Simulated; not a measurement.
# Run report: CH4O, geometry relaxation

System: CH4O.
Method: RKS PBE0-D4/def2-TZVP.

Figures and captions count atoms from 1; the log counts them from 0 in places.

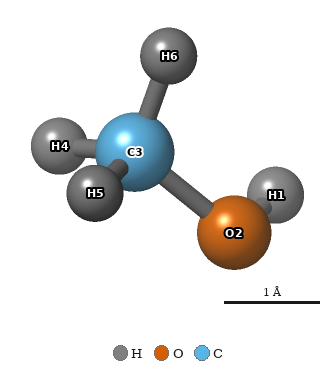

*The input geometry (ball-and-stick view, seen at a tilt; atoms are numbered from 1 in the order of the input).*

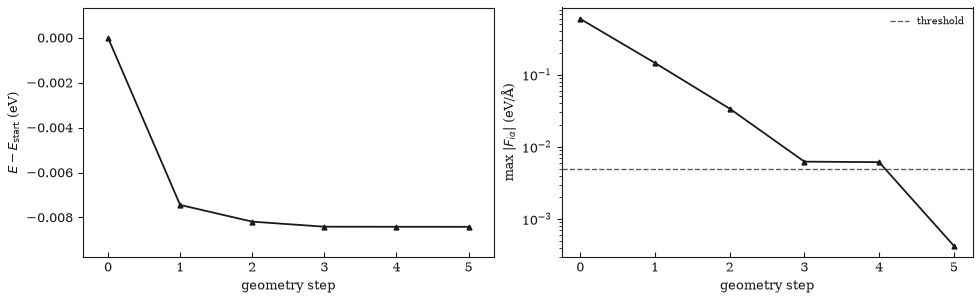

*Progress of the relaxation, step by step (the first geometry is step 0 here and step 1 in the log).*

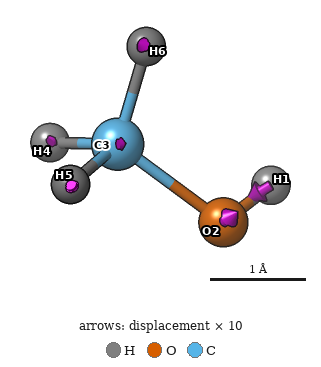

*The starting structure with the displacements as pink arrows, magnified 10 times (ball-and-stick view, seen at a tilt). The two geometries are laid on each other by the best rigid fit.*

After 5 geometry steps the energy has fallen by 0.008 eV. The largest force component goes from 0.59 to 0.00043 eV/Å. The largest move after the best rigid fit is that of H1, 0.032 Å. By element the largest moves are H 0.032 Å, O 0.026 Å, C 0.011 Å. Distances before and after: H1–O2 0.972 → 0.959 Å, O2–C3 1.415 → 1.409 Å. (Atoms are counted from 1 in the order of the input.)

The input that produced these results follows, with the program's output.

Input file
```yaml
crystal:
  periodic: [false, false, false]
  atoms:
    - {symbol: H, position_ang: [0.055331, 0.755859, -0.647111]}
    - {symbol: O, position_ang: [-0.824291, 0.595223, -0.265297]}
    - {symbol: C, position_ang: [-0.934018, 1.283960, 0.965845]}
    - {symbol: H, position_ang: [-0.898393, 2.367167, 0.816782]}
    - {symbol: H, position_ang: [-1.899862, 1.026082, 1.399733]}
    - {symbol: H, position_ang: [-0.144325, 0.995504, 1.668136]}
basis:
  gaussian: {orbitals: def2-TZVP}
hamiltonian: {xc: pbe0, dispersion: d4}
relax: {f_tol: 0.005, max_steps: 200}
```

Command:
```bash
dft run in.yaml --threads 4 --pin off --events-out ev --progress --plain --max-ram 9574MiB
```

What the program printed
```
Functional definition: PBE0
  name "PBE0"
  cite "Adamo & Barone, J. Chem. Phys. 110, 6158 (1999) doi:10.1063/1.478522"
  cite "Perdew, Burke & Ernzerhof, Phys. Rev. Lett. 77, 3865 (1996) doi:10.1103/PhysRevLett.77.3865"
  parent pbe
  parameter a = 0.25
  parameter kappa = 0.804
  parameter beta = 0.06672455060314922
  exchange = (1 - a)*pbe_x(kappa = kappa, mu = beta*pi^2/3) + a*exact_x
  correlation = pbe_c(beta = beta)
507 factors; their error is unknown
mean field evaluation 1: about -3142.3094 eV, gradient 4.8e1 eV
mean field evaluation 2: about -3139.3728 eV, gradient 6.3e1 eV
mean field evaluation 4: about -3146.6350 eV, gradient 2.2e0 eV
mean field evaluation 8: about -3146.6418 eV, gradient 2.8e-2 eV
mean field -3146.64181032 eV, -115.6369536589 hartree, gradient 2.1e-5 eV, S^2 0.000000; 0 other end points of the search recorded, 0 dependent functions left out
the calculation of the forces begins
reference -3146.64183270 eV, -115.6369544812 hartree; 9, 9 occupied and 77, 77 virtual orbitals, 507 factors
relax step   1: F+E_penalty+E_count = -3146.67538068 eV  Δ(F+E_penalty+E_count) = +0.000e0 eV  max|allowed force component| = 5.948e-1 eV/Å  Δτ_max = 0.0000 Å  (23 SCF iters, accepted)
these checks for a lower state are left out or cut short: starts, cluster_reference, orbital_swaps, neighbouring_geometries, increment
507 factors; their error is unknown
mean field evaluation 16: about -3146.6516 eV, gradient 2.6e-3 eV
mean field -3146.64925838 eV, -115.6372273700 hartree, gradient 1.3e-5 eV, S^2 0.000000; 0 other end points of the search recorded, 0 dependent functions left out
the calculation of the forces begins
reference -3146.64928073 eV, -115.6372281914 hartree; 9, 9 occupied and 77, 77 virtual orbitals, 507 factors
relax step   2: F+E_penalty+E_count = -3146.68282488 eV  Δ(F+E_penalty+E_count) = -7.444e-3 eV  max|allowed force component| = 1.458e-1 eV/Å  Δτ_max = 0.0119 Å  (28 SCF iters, accepted)
these checks for a lower state are left out or cut short: starts, cluster_reference, orbital_swaps, neighbouring_geometries, increment
507 factors; their error is unknown
mean field -3146.64999824 eV, -115.6372545592 hartree, gradient 1.3e-5 eV, S^2 0.000000; 0 other end points of the search recorded, 0 dependent functions left out
the calculation of the forces begins
reference -3146.65002059 eV, -115.6372553808 hartree; 9, 9 occupied and 77, 77 virtual orbitals, 507 factors
relax step   3: F+E_penalty+E_count = -3146.68356865 eV  Δ(F+E_penalty+E_count) = -7.438e-4 eV  max|allowed force component| = 3.391e-2 eV/Å  Δτ_max = 0.0075 Å  (29 SCF iters, accepted)
these checks for a lower state are left out or cut short: starts, cluster_reference, orbital_swaps, neighbouring_geometries, increment
507 factors; their error is unknown
mean field evaluation 32: about -3146.6502 eV, gradient 9.9e-5 eV
mean field -3146.65022049 eV, -115.6372627269 hartree, gradient 1.3e-5 eV, S^2 0.000000; 0 other end points of the search recorded, 0 dependent functions left out
the calculation of the forces begins
reference -3146.65024286 eV, -115.6372635489 hartree; 9, 9 occupied and 77, 77 virtual orbitals, 507 factors
relax step   4: F+E_penalty+E_count = -3146.68379410 eV  Δ(F+E_penalty+E_count) = -2.254e-4 eV  max|allowed force component| = 6.248e-3 eV/Å  Δτ_max = 0.0155 Å  (27 SCF iters, accepted)
these checks for a lower state are left out or cut short: starts, cluster_reference, orbital_swaps, neighbouring_geometries, increment
507 factors; their error is unknown
mean field -3146.65022507 eV, -115.6372628951 hartree, gradient 1.3e-5 eV, S^2 0.000000; 0 other end points of the search recorded, 0 dependent functions left out
the calculation of the forces begins
reference -3146.65024744 eV, -115.6372637171 hartree; 9, 9 occupied and 77, 77 virtual orbitals, 507 factors
relax step   5: F+E_penalty+E_count = -3146.68379819 eV  Δ(F+E_penalty+E_count) = -4.096e-6 eV  max|allowed force component| = 6.146e-3 eV/Å  Δτ_max = 0.0025 Å  (29 SCF iters, accepted)
these checks for a lower state are left out or cut short: starts, cluster_reference, orbital_swaps, neighbouring_geometries, increment
507 factors; their error is unknown
mean field -3146.65022653 eV, -115.6372629487 hartree, gradient 1.3e-5 eV, S^2 0.000000; 0 other end points of the search recorded, 0 dependent functions left out
the calculation of the forces begins
reference -3146.65024889 eV, -115.6372637707 hartree; 9, 9 occupied and 77, 77 virtual orbitals, 507 factors
relax step   6: F+E_penalty+E_count = -3146.68379988 eV  Δ(F+E_penalty+E_count) = -1.683e-6 eV  max|allowed force component| = 4.267e-4 eV/Å  Δτ_max = 0.0006 Å  (28 SCF iters, accepted)
507 factors; their error is unknown
mean field evaluation 64: about -3146.6502 eV, gradient 2.8e-2 eV
mean field -3146.65022653 eV, -115.6372629487 hartree, gradient 1.3e-5 eV, S^2 0.000000; 1 other end points of the search recorded, 0 dependent functions left out
the calculation of the forces begins
reference -3146.65024889 eV, -115.6372637707 hartree; 9, 9 occupied and 77, 77 virtual orbitals, 507 factors
Total energy: -3146.68382224 eV, -115.6384975685 hartree
Atom 0 at     0.033380     0.779126    -0.650547 Å, force     0.000008     0.000041    -0.000020 eV/Å
Atom 1 at    -0.815565     0.572981    -0.254475 Å, force    -0.000046    -0.000058     0.000021 eV/Å
Atom 2 at    -0.926384     1.280144     0.959124 Å, force     0.000130    -0.000029    -0.000183 eV/Å
Atom 3 at    -0.888782     2.367084     0.814678 Å, force     0.000057     0.000332    -0.000106 eV/Å
Atom 4 at    -1.897024     1.029164     1.387938 Å, force    -0.000427    -0.000169     0.000085 eV/Å
Atom 5 at    -0.151183     0.995295     1.681371 Å, force     0.000278    -0.000117     0.000203 eV/Å
Dipole moment:     0.253786     0.209168     0.115134 e Å
```

Trajectory as extended XYZ (Å, eV, eV/Å), 6 frames, from step=1 to step=6
```
6
Properties=species:S:1:pos:R:3:forces:R:3 step=1 energy=-3146.67538
H     0.0553    0.7559   -0.6471   -0.5948  -0.0385   0.3430
O    -0.8243    0.5952   -0.2653    0.4415   0.0197  -0.1517
C    -0.9340    1.2840    0.9658    0.1904  -0.0593  -0.3301
H    -0.8984    2.3672    0.8168   -0.0154   0.1107   0.0908
H    -1.8999    1.0261    1.3997   -0.0012  -0.0327  -0.0223
H    -0.1443    0.9955    1.6681   -0.0206   0.0000   0.0704
6
Properties=species:S:1:pos:R:3:forces:R:3 step=2 energy=-3146.68282
H     0.0448    0.7587   -0.6424   -0.1453  -0.0012   0.0798
O    -0.8234    0.5885   -0.2637    0.1223   0.0340   0.0113
C    -0.9285    1.2852    0.9604    0.0226  -0.0752  -0.1458
H    -0.8972    2.3718    0.8210    0.0048   0.0327   0.0187
H    -1.8949    1.0233    1.3909   -0.0096   0.0077   0.0145
H    -0.1463    0.9962    1.6719    0.0053   0.0020   0.0215
6
Properties=species:S:1:pos:R:3:forces:R:3 step=3 energy=-3146.68357
H     0.0403    0.7648   -0.6416    0.0100   0.0111  -0.0110
O    -0.8212    0.5840   -0.2614   -0.0075   0.0003   0.0293
C    -0.9276    1.2833    0.9582   -0.0049  -0.0247  -0.0339
H    -0.8946    2.3710    0.8197    0.0021   0.0048   0.0028
H    -1.8949    1.0246    1.3898   -0.0010   0.0088   0.0053
H    -0.1475    0.9960    1.6735    0.0014  -0.0003   0.0076
6
Properties=species:S:1:pos:R:3:forces:R:3 step=4 energy=-3146.68379
H     0.0345    0.7771   -0.6490   -0.0043  -0.0010  -0.0013
O    -0.8166    0.5745   -0.2556    0.0062   0.0024   0.0010
C    -0.9266    1.2805    0.9588   -0.0027  -0.0007   0.0017
H    -0.8897    2.3677    0.8154    0.0008  -0.0017  -0.0005
H    -1.8967    1.0286    1.3883    0.0011   0.0008  -0.0005
H    -0.1506    0.9953    1.6801   -0.0010   0.0003  -0.0004
6
Properties=species:S:1:pos:R:3:forces:R:3 step=5 energy=-3146.68380
H     0.0335    0.7786   -0.6507    0.0039   0.0032   0.0012
O    -0.8155    0.5734   -0.2545   -0.0061  -0.0045  -0.0014
C    -0.9264    1.2802    0.9592    0.0025   0.0014   0.0003
H    -0.8889    2.3673    0.8149   -0.0001  -0.0004   0.0001
H    -1.8970    1.0290    1.3879    0.0005   0.0003  -0.0001
H    -0.1511    0.9954    1.6813   -0.0006   0.0001  -0.0001
6
Properties=species:S:1:pos:R:3:forces:R:3 step=6 energy=-3146.68380
H     0.0334    0.7791   -0.6505    0.0000   0.0000   0.0000
O    -0.8156    0.5730   -0.2545    0.0000  -0.0001   0.0000
C    -0.9264    1.2801    0.9591    0.0001   0.0000  -0.0002
H    -0.8888    2.3671    0.8147    0.0001   0.0003  -0.0001
H    -1.8970    1.0292    1.3879   -0.0004  -0.0002   0.0001
H    -0.1512    0.9953    1.6814    0.0003  -0.0001   0.0002
```

Results in brief

| quantity | value |
| --- | --- |
| outcome | converged |
| total energy | −3146.6838 eV |
| mean-field energy | −3146.6502 eV |
| dispersion energy | −0.0336 eV |
| SCF solution under orbital rotations | stable |
| largest force (length of the vector) at the end | under 0.001 eV/Å |
| dipole moment | 1.67 D |
| hardware | 4 threads of Oxide Virtual Turin-like, 27 GiB of memory available, shared host |
| wall time | 3.4 s (CPU time 9.4 s) |
| peak memory | 0.47 GiB |
